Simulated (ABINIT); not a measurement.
# FeS2 (Marcasite): G0W0 with ABINIT, start to end, part 2 of 3

Wanted: ground state, empty states, screening and self-energy for FeS2 (Marcasite).

ABINIT 10.8.3; PBE and many-body steps on it, plane waves. Known limits of the many-body steps: not at the basis limit; no spin polarisation; d states lean on the start; coarse k mesh.

So far. Step 2 (Ground state): The gap is indirect, with the least direct gap 0.27 eV higher.

### 3. Bands along the symmetry lines

Level of this step: DFT, PBE, plane waves, norm-conserving pseudopotentials (ABINIT).

The cheap functional maps the bands first; the places of the edges decide which points the dearer methods must see.

File run.abi:

```
acell 3*1.0 Angstrom
rprim 
  4.444600000000 0.000000000000 0.000000000000
  0.000000000000 5.424600000000 0.000000000000
  0.000000000000 0.000000000000 3.386400000000
ntypat 2
znucl 26 16
natom 6
typat 1 1 2 2 2 2
xred 
  0.000000000000 0.000000000000 0.000000000000
  0.500000000000 0.500000000000 0.500000000000
  0.200400000000 0.378700000000 0.000000000000
  0.799600000000 0.621300000000 0.000000000000
  0.700400000000 0.121300000000 0.500000000000
  0.299600000000 0.878700000000 0.500000000000
pp_dirpath "pseudos"
pseudos "Fe.upf, S.upf"
ecut 41
iscf -2
irdden 1
kptopt 0
nkpt 100
kpt 
  0.00000000 0.00000000 0.00000000
  0.06250000 0.00000000 0.00000000
  0.12500000 0.00000000 0.00000000
  0.18750000 0.00000000 0.00000000
  0.25000000 0.00000000 0.00000000
  0.31250000 0.00000000 0.00000000
  0.37500000 0.00000000 0.00000000
  0.43750000 0.00000000 0.00000000
  0.50000000 0.00000000 0.00000000
  0.50000000 0.06250000 0.00000000
  0.50000000 0.12500000 0.00000000
  0.50000000 0.18750000 0.00000000
  0.50000000 0.25000000 0.00000000
  0.50000000 0.31250000 0.00000000
  0.50000000 0.37500000 0.00000000
  0.50000000 0.43750000 0.00000000
  0.50000000 0.50000000 0.00000000
  0.43750000 0.50000000 0.00000000
  0.37500000 0.50000000 0.00000000
  0.31250000 0.50000000 0.00000000
  0.25000000 0.50000000 0.00000000
  0.18750000 0.50000000 0.00000000
  0.12500000 0.50000000 0.00000000
  0.06250000 0.50000000 0.00000000
  0.00000000 0.50000000 0.00000000
  0.00000000 0.43750000 0.00000000
  0.00000000 0.37500000 0.00000000
  0.00000000 0.31250000 0.00000000
  0.00000000 0.25000000 0.00000000
  0.00000000 0.18750000 0.00000000
  0.00000000 0.12500000 0.00000000
  0.00000000 0.06250000 0.00000000
  0.00000000 0.00000000 0.00000000
  0.00000000 0.00000000 0.06250000
  0.00000000 0.00000000 0.12500000
  0.00000000 0.00000000 0.18750000
  0.00000000 0.00000000 0.25000000
  0.00000000 0.00000000 0.31250000
  0.00000000 0.00000000 0.37500000
  0.00000000 0.00000000 0.43750000
  0.00000000 0.00000000 0.50000000
  0.06250000 0.00000000 0.50000000
  0.12500000 0.00000000 0.50000000
  0.18750000 0.00000000 0.50000000
  0.25000000 0.00000000 0.50000000
  0.31250000 0.00000000 0.50000000
  0.37500000 0.00000000 0.50000000
  0.43750000 0.00000000 0.50000000
  0.50000000 0.00000000 0.50000000
  0.50000000 0.06250000 0.50000000
  0.50000000 0.12500000 0.50000000
  0.50000000 0.18750000 0.50000000
  0.50000000 0.25000000 0.50000000
  0.50000000 0.31250000 0.50000000
  0.50000000 0.37500000 0.50000000
  0.50000000 0.43750000 0.50000000
  0.50000000 0.50000000 0.50000000
  0.43750000 0.50000000 0.50000000
  0.37500000 0.50000000 0.50000000
  0.31250000 0.50000000 0.50000000
  0.25000000 0.50000000 0.50000000
  0.18750000 0.50000000 0.50000000
  0.12500000 0.50000000 0.50000000
  0.06250000 0.50000000 0.50000000
  0.00000000 0.50000000 0.50000000
  0.00000000 0.43750000 0.50000000
  0.00000000 0.37500000 0.50000000
  0.00000000 0.31250000 0.50000000
  0.00000000 0.25000000 0.50000000
  0.00000000 0.18750000 0.50000000
  0.00000000 0.12500000 0.50000000
  0.00000000 0.06250000 0.50000000
  0.00000000 0.00000000 0.50000000
  0.50000000 0.00000000 0.00000000
  0.50000000 0.00000000 0.06250000
  0.50000000 0.00000000 0.12500000
  0.50000000 0.00000000 0.18750000
  0.50000000 0.00000000 0.25000000
  0.50000000 0.00000000 0.31250000
  0.50000000 0.00000000 0.37500000
  0.50000000 0.00000000 0.43750000
  0.50000000 0.00000000 0.50000000
  0.00000000 0.50000000 0.00000000
  0.00000000 0.50000000 0.06250000
  0.00000000 0.50000000 0.12500000
  0.00000000 0.50000000 0.18750000
  0.00000000 0.50000000 0.25000000
  0.00000000 0.50000000 0.31250000
  0.00000000 0.50000000 0.37500000
  0.00000000 0.50000000 0.43750000
  0.00000000 0.50000000 0.50000000
  0.50000000 0.50000000 0.00000000
  0.50000000 0.50000000 0.06250000
  0.50000000 0.50000000 0.12500000
  0.50000000 0.50000000 0.18750000
  0.50000000 0.50000000 0.25000000
  0.50000000 0.50000000 0.31250000
  0.50000000 0.50000000 0.37500000
  0.50000000 0.50000000 0.43750000
  0.50000000 0.50000000 0.50000000
istwfk *1
nband 35
nbdbuf 2
tolwfr 1e-08
nstep 40
prtwf 0
prtvol 0
indata_prefix "in"
outdata_prefix "out"
tmpdata_prefix "tmp"
```

Started as:

```console
OMP_NUM_THREADS=1 mpirun -n 16 abinit run.abi > log
```

Numbers of over 12 decimals in the logs are rounded to 6 here.

Log:

```text
.Version 10.8.3 of ABINIT. v10.8.2 released Aug 2026.

 Symmetries : space group Pn n m (# 58); Bravais oP (primitive ortho.)
[... echo of the input left out ...]
== DATASET  1 ==================================================================
-   mpi_nproc: 16, omp_nthreads: 1 (-1 if OMP is not activated)

--- !DatasetInfo
iteration_state: {dtset: 1, }
dimensions: {natom: 6, nkpt: 100, mband: 35, nsppol: 1, nspinor: 1, nspden: 1, mpw: 6944, }
cutoff_energies: {ecut:  41.0, pawecutdg:  -1.0, }
electrons: {nelect:   5.60000000E+01, charge:   0.00000000E+00, occopt:   1.00000000E+00, tsmear:   1.00000000E-02, }

 Real(R)+Recip(G) space primitive vectors, cartesian coordinates (Bohr,Bohr^-1):
 R(1)=  8.3990767  0.0000000  0.0000000  G(1)=  0.1190607  0.0000000  0.0000000
 R(2)=  0.0000000 10.2510083  0.0000000  G(2)=  0.0000000  0.0975514  0.0000000
 R(3)=  0.0000000  0.0000000  6.3993686  G(3)=  0.0000000  0.0000000  0.1562654
 Unit cell volume ucvol=  5.5097927E+02 bohr^3
 Angles (23,13,12)=  9.00000000E+01  9.00000000E+01  9.00000000E+01 degrees

 getcut: wavevector=  0.0000  0.0000  0.0000  ngfft=  50  60  40
         ecut(hartree)=     41.000   => boxcut(ratio)=   2.03062

--- Pseudopotential description ------------------------------------------------
- Fe Generated using ONCVPSP code by D. R. Hamann
- 26.00000  16.00000  171031                  znucl, zion, pspdat
12 -101130 2 -1 1426                          pspcod,pspxc,lmax,lloc,mmax
     nproj     2     2     2
  pspatm : epsatm=   15.00261711
         --- l  ekb(1:nproj) -->
             0   10.165788    1.464615
             1    1.604130   -0.486925
             2   -5.507915   -2.033348
 pspatm: atomic psp has been read  and splines computed

- S Generated using ONCVPSP code by D. R. Hamann
- 16.00000   6.00000  171031                  znucl, zion, pspdat
12 -101130 2 -1 1146                          pspcod,pspxc,lmax,lloc,mmax
     nproj     2     2     2
  pspatm : epsatm=    9.01821529
         --- l  ekb(1:nproj) -->
[...]
pspatm: atomic psp has been read  and splines computed

--------------------------------------------------------------------------------

================================================================================
 prteigrs : about to open file out_EIG
 Non-SCF case, kpt    1 (  0.00000  0.00000  0.00000), residuals and eigenvalues=
  2.85E-09  5.11E-09  3.39E-09  7.50E-09  3.89E-09  4.01E-09  3.70E-09  6.02E-09
  4.69E-09  5.32E-09  6.33E-09  6.04E-09  6.78E-09  4.97E-09  5.89E-09  8.94E-09
  6.65E-09  7.09E-09  9.10E-09  6.55E-09  9.80E-09  6.66E-09  2.37E-09  3.10E-09
[...]
-2.8419E+00 -2.8419E+00 -1.5989E+00 -1.5989E+00 -1.5949E+00 -1.5948E+00
 -1.5932E+00 -1.5932E+00 -2.7800E-01 -1.9568E-01 -1.1801E-01 -9.2644E-02
  5.9844E-02  1.1870E-01  1.3047E-01  1.5480E-01  1.8627E-01  1.8927E-01
[...]
4.1691E-01  4.1691E-01  4.2862E-01  4.2862E-01  5.8185E-01
 Non-SCF case, kpt  100 (  0.50000  0.50000  0.50000), residuals and eigenvalues=
[...]
2.0486E-01  2.0486E-01  2.4158E-01  2.4158E-01  2.9121E-01  2.9121E-01
  3.1914E-01  3.1914E-01  3.2985E-01  3.2985E-01  4.0217E-01  4.0217E-01
  4.1485E-01  4.1485E-01  4.3096E-01  4.3096E-01  5.7807E-01

--- !ResultsGS
iteration_state: {dtset: 1, }
comment   : Summary of ground state results
lattice_vectors:
- [  8.3990767,   0.0000000,   0.0000000, ]
- [  0.0000000,  10.2510083,   0.0000000, ]
- [  0.0000000,   0.0000000,   6.3993686, ]
lattice_lengths: [   8.39908,   10.25101,    6.39937, ]
lattice_angles: [ 90.000,  90.000,  90.000, ] # degrees, (23, 13, 12)
lattice_volume:   5.5097927E+02
convergence: {deltae:  0.000E+00, res2:  0.000E+00, residm:  9.992E-09, diffor:  0.000E+00, }
etotal    :  -2.94929740E+02
entropy   :   0.00000000E+00
fermie    :   3.40295897E-01
cartesian_stress_tensor: null
pressure_GPa: null
xred      :
- [  0.0000E+00,   0.0000E+00,   0.0000E+00, Fe]
- [  5.0000E-01,   5.0000E-01,   5.0000E-01, Fe]
- [  2.0040E-01,   3.7870E-01,   0.0000E+00,  S]
- [  7.9960E-01,   6.2130E-01,   0.0000E+00,  S]
- [  7.0040E-01,   1.2130E-01,   5.0000E-01,  S]
- [  2.9960E-01,   8.7870E-01,   5.0000E-01,  S]
cartesian_forces: null
force_length_stats: {min: null, max: null, mean: null, }

 Integrated electronic density in atomic spheres:
 ------------------------------------------------
 Atom  Sphere_radius  Integrated_density
[...]
================================================================================

 ----iterations are completed or convergence reached----

 Mean square residual over all n,k,spin=   52.932E-10; max=  99.920E-10
 reduced coordinates (array xred) for    6 atoms
[...]
cartesian coordinates (angstrom) at end:
    1      0.000000     0.000000     0.000000
    2      2.222300     2.712300     1.693200
    3      0.890698     2.054296     0.000000
    4      3.553902     3.370304     0.000000
    5      3.112998     0.658004     1.693200
    6      1.331602     4.766596     1.693200
 length scales=  1.889726125908  1.889726125908  1.889726125908 bohr
              =  1.000000000000  1.000000000000  1.000000000000 angstroms
 prteigrs : about to open file out_EIG
 Eigenvalues (hartree) for nkpt= 100  k points:
 kpt#   1, nband= 35, wtk=  1.00000, kpt=  0.0000  0.0000  0.0000 (reduced coord)
[...]
kpt#   2, nband= 35, wtk=  1.00000, kpt=  0.0625  0.0000  0.0000 (reduced coord)
[...]
kpt#   3, nband= 35, wtk=  1.00000, kpt=  0.1250  0.0000  0.0000 (reduced coord)
[...]
kpt#  99, nband= 35, wtk=  1.00000, kpt=  0.5000  0.5000  0.4375 (reduced coord)
[...]
0.42862    0.42862    0.58185
 kpt# 100, nband= 35, wtk=  1.00000, kpt=  0.5000  0.5000  0.5000 (reduced coord)
[...]
0.20192    0.20192    0.20486    0.20486    0.24158    0.24158    0.29121    0.29121
   0.31914    0.31914    0.32985    0.32985    0.40217    0.40217    0.41485    0.41485
   0.43096    0.43096    0.57807

== END DATASET(S) ==============================================================
================================================================================

 -outvars: echo values of variables after computation  --------
            nband          35
             nkpt         100
          spgroup          58
 [... the other variables as echoed above ...]

 Calculation completed.
```

The job ended after 96 s (16 MPI ranks of Arm Neoverse N1, shared host; peak memory 1.4 GiB).

This step gave:

```yaml
gap: 0.7859 eV
k_of_the_valence_top: 0.4375, 0, 0
k_of_the_conduction_bottom: 0, 0.5, 0.5
least_direct_gap: 1.083 eV
```

The gap is 0.786 eV, −0.044 eV from the run before at this level.

Electronic bands along the path, in eV, zero at the top of the highest filled band:

```tsv
point	band 25	band 26	band 27	band 28	band 29	band 30	band 31	band 32
Γ	-0.98	-0.75	-0.72	-0.55	1.19	1.37	2.74	3.02
X	-0.67	-0.67	-0.12	-0.12	1.66	1.66	1.94	1.94
S	-1.11	-1.11	-0.89	-0.89	1.30	1.30	1.83	1.83
Y	-0.83	-0.83	-0.34	-0.34	1.10	1.10	2.36	2.36
Γ	-0.98	-0.75	-0.72	-0.55	1.19	1.37	2.74	3.02
Z	-0.92	-0.92	-0.38	-0.38	1.38	1.38	1.60	1.60
U	-0.77	-0.77	-0.31	-0.31	1.46	1.46	1.98	1.98
R	-0.62	-0.62	-0.33	-0.33	1.64	1.64	1.98	1.98
T	-1.41	-1.41	-0.35	-0.35	0.79	0.79	2.07	2.07
Z	-0.92	-0.92	-0.38	-0.38	1.38	1.38	1.60	1.60
jump to X	-0.67	-0.67	-0.12	-0.12	1.66	1.66	1.94	1.94
U	-0.77	-0.77	-0.31	-0.31	1.46	1.46	1.98	1.98
jump to Y	-0.83	-0.83	-0.34	-0.34	1.10	1.10	2.36	2.36
T	-1.41	-1.41	-0.35	-0.35	0.79	0.79	2.07	2.07
jump to S	-1.11	-1.11	-0.89	-0.89	1.30	1.30	1.83	1.83
R	-0.62	-0.62	-0.33	-0.33	1.64	1.64	1.98	1.98
```

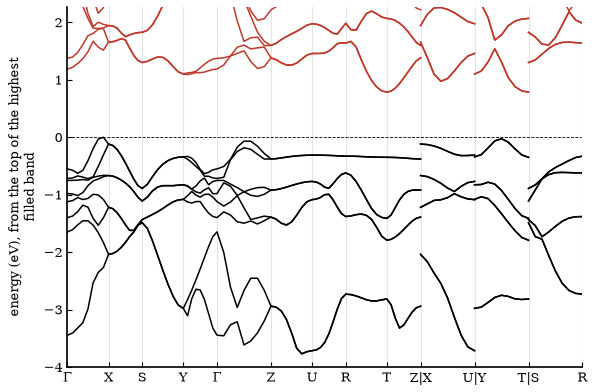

Electronic bands along the path; lines of filled and empty bands in two colours.

### 4. Empty states on the mesh, 4×2×4 mesh, 297 bands

The sums over transitions need many empty states on a uniform mesh; this step solves for them.

File run.abi:

```
acell 3*1.0 Angstrom
rprim 
  4.444600000000 0.000000000000 0.000000000000
  0.000000000000 5.424600000000 0.000000000000
  0.000000000000 0.000000000000 3.386400000000
ntypat 2
znucl 26 16
natom 6
typat 1 1 2 2 2 2
xred 
  0.000000000000 0.000000000000 0.000000000000
  0.500000000000 0.500000000000 0.500000000000
  0.200400000000 0.378700000000 0.000000000000
  0.799600000000 0.621300000000 0.000000000000
  0.700400000000 0.121300000000 0.500000000000
  0.299600000000 0.878700000000 0.500000000000
pp_dirpath "pseudos"
pseudos "Fe.upf, S.upf"
ecut 41
ngkpt 4 2 4
nshiftk 1
shiftk 0 0 0
kptopt 1
chksymbreak 0
iscf -2
irdden 1
istwfk *1
nband 297
nbdbuf 26
tolwfr 1e-09
nstep 60
prtvol 0
indata_prefix "in"
outdata_prefix "out"
tmpdata_prefix "tmp"
```

Log:

```text
.Version 10.8.3 of ABINIT. v10.8.2 released Aug 2026.

 Symmetries : space group Pn n m (# 58); Bravais oP (primitive ortho.)
[... echo of the input left out ...]
== DATASET  1 ==================================================================
-   mpi_nproc: 16, omp_nthreads: 1 (-1 if OMP is not activated)
-    --> not optimal distribution: autoparal keyword recommended in input file <--

--- !DatasetInfo
iteration_state: {dtset: 1, }
dimensions: {natom: 6, nkpt: 18, mband: 297, nsppol: 1, nspinor: 1, nspden: 1, mpw: 6944, }
cutoff_energies: {ecut:  41.0, pawecutdg:  -1.0, }
electrons: {nelect:   5.60000000E+01, charge:   0.00000000E+00, occopt:   1.00000000E+00, tsmear:   1.00000000E-02, }

 Real(R)+Recip(G) space primitive vectors, cartesian coordinates (Bohr,Bohr^-1):
 R(1)=  8.3990767  0.0000000  0.0000000  G(1)=  0.1190607  0.0000000  0.0000000
 R(2)=  0.0000000 10.2510083  0.0000000  G(2)=  0.0000000  0.0975514  0.0000000
 R(3)=  0.0000000  0.0000000  6.3993686  G(3)=  0.0000000  0.0000000  0.1562654
 Unit cell volume ucvol=  5.5097927E+02 bohr^3
 Angles (23,13,12)=  9.00000000E+01  9.00000000E+01  9.00000000E+01 degrees

 getcut: wavevector=  0.0000  0.0000  0.0000  ngfft=  50  60  40
         ecut(hartree)=     41.000   => boxcut(ratio)=   2.03062

--- Pseudopotential description ------------------------------------------------
- Fe Generated using ONCVPSP code by D. R. Hamann
- 26.00000  16.00000  171031                  znucl, zion, pspdat
12 -101130 2 -1 1426                          pspcod,pspxc,lmax,lloc,mmax
     nproj     2     2     2
  pspatm : epsatm=   15.00261711
         --- l  ekb(1:nproj) -->
             0   10.165788    1.464615
             1    1.604130   -0.486925
             2   -5.507915   -2.033348
 pspatm: atomic psp has been read  and splines computed

- S Generated using ONCVPSP code by D. R. Hamann
- 16.00000   6.00000  171031                  znucl, zion, pspdat
12 -101130 2 -1 1146                          pspcod,pspxc,lmax,lloc,mmax
     nproj     2     2     2
  pspatm : epsatm=    9.01821529
         --- l  ekb(1:nproj) -->
[...]
pspatm: atomic psp has been read  and splines computed

--------------------------------------------------------------------------------

================================================================================
 prteigrs : about to open file out_EIG
 Non-SCF case, kpt    1 (  0.00000  0.00000  0.00000), residuals and eigenvalues=
  9.31E-10  8.54E-10  2.57E-10  2.17E-10  2.70E-10  2.28E-10  2.58E-10  2.75E-10
  6.79E-10  3.52E-10  3.16E-10  3.43E-10  3.22E-10  5.49E-10  7.41E-10  3.48E-10
  4.40E-11  3.63E-10  9.31E-11  6.90E-11  3.55E-10  7.38E-10  7.37E-11  8.50E-10
[...]
2.19E-03
 -2.8419E+00 -2.8419E+00 -1.5989E+00 -1.5989E+00 -1.5949E+00 -1.5948E+00
 -1.5932E+00 -1.5932E+00 -2.7800E-01 -1.9568E-01 -1.1801E-01 -9.2644E-02
  5.9844E-02  1.1870E-01  1.3047E-01  1.5480E-01  1.8627E-01  1.8927E-01
[...]
4.4431E+00  4.4438E+00  4.4492E+00  4.4507E+00  4.4664E+00  4.4781E+00
  4.4792E+00  4.5169E+00  4.5178E+00  4.5429E+00  4.5502E+00  4.5525E+00
[...]
prteigrs : prtvol=0 or 1, do not print more k-points.

--- !ResultsGS
iteration_state: {dtset: 1, }
comment   : Summary of ground state results
lattice_vectors:
- [  8.3990767,   0.0000000,   0.0000000, ]
- [  0.0000000,  10.2510083,   0.0000000, ]
- [  0.0000000,   0.0000000,   6.3993686, ]
lattice_lengths: [   8.39908,   10.25101,    6.39937, ]
lattice_angles: [ 90.000,  90.000,  90.000, ] # degrees, (23, 13, 12)
lattice_volume:   5.5097927E+02
convergence: {deltae:  0.000E+00, res2:  0.000E+00, residm:  9.994E-10, diffor:  0.000E+00, }
etotal    :  -2.94929740E+02
entropy   :   0.00000000E+00
fermie    :   3.40295897E-01
cartesian_stress_tensor: null
pressure_GPa: null
xred      :
- [  0.0000E+00,   0.0000E+00,   0.0000E+00, Fe]
- [  5.0000E-01,   5.0000E-01,   5.0000E-01, Fe]
- [  2.0040E-01,   3.7870E-01,   0.0000E+00,  S]
- [  7.9960E-01,   6.2130E-01,   0.0000E+00,  S]
- [  7.0040E-01,   1.2130E-01,   5.0000E-01,  S]
- [  2.9960E-01,   8.7870E-01,   5.0000E-01,  S]
cartesian_forces: null
force_length_stats: {min: null, max: null, mean: null, }

 Integrated electronic density in atomic spheres:
 ------------------------------------------------
 Atom  Sphere_radius  Integrated_density
[...]
================================================================================

 ----iterations are completed or convergence reached----

 Mean square residual over all n,k,spin=   44.215E-11; max=  99.937E-11
 reduced coordinates (array xred) for    6 atoms
[...]
0.700400000000      0.121300000000      0.500000000000
       0.299600000000      0.878700000000      0.500000000000

 cartesian coordinates (angstrom) at end:
    1      0.000000     0.000000     0.000000
    2      2.222300     2.712300     1.693200
    3      0.890698     2.054296     0.000000
    4      3.553902     3.370304     0.000000
    5      3.112998     0.658004     1.693200
    6      1.331602     4.766596     1.693200
 length scales=  1.889726125908  1.889726125908  1.889726125908 bohr
              =  1.000000000000  1.000000000000  1.000000000000 angstroms
 prteigrs : about to open file out_EIG
 Eigenvalues (hartree) for nkpt=  18  k points:
 kpt#   1, nband=297, wtk=  0.03125, kpt=  0.0000  0.0000  0.0000 (reduced coord)
[...]
4.39931    4.42599    4.44306    4.44379    4.44923    4.45066    4.46645    4.47808
   4.47918    4.51691    4.51780    4.54292    4.55020    4.55252    4.55567    4.55862
   4.56532
 prteigrs : prtvol=0 or 1, do not print more k-points.

== END DATASET(S) ==============================================================
================================================================================

 -outvars: echo values of variables after computation  --------
            nband         297
             nkpt          18
          spgroup          58
 [... the other variables as echoed above ...]

 Calculation completed.
```

It took 6.6 min on 16 MPI ranks; peak memory 1.9 GiB.

Numbers from this step:

```
gap                                                           : 0.8106 eV
k of the valence top                                          : 0, 0.5, 0.25
k of the conduction bottom                                    : 0, 0.5, 0.5
least direct gap                                              : 1.134 eV
k points computed                                             : 18
lowest point of the top converged band, above the valence top : 104.0648 eV
```

On this mesh the gap is 0.811 eV.

[end of part 2 of 3]

[Paths, hosts, dates, memory and timing lines, banners, echoed tables and standing remarks are left out of the program output.]

[Logs are printed without paths, hosts, clocks, repeated set-up lines and the standing remarks that a program may print on its own settings, such as how far it seeks lower states.]

[Runs of the session that timed out or met a known fault of the program may be left out.]

[Hosts, paths, dates, database ids (printed as entryN), source tags and the programs' standing remarks are cut or masked in the printed files.]

[G0W0 gaps are taken among the corrected bands and points alone; a level outside them can change the order at an edge.]

[Where the unnamed code stands beside ABINIT at settings called matched, ABINIT's density can come from a denser mesh and the files from another edition; pairs whose starting gaps differed by over 0.03 eV were left out, so agreement reads better than it is.]
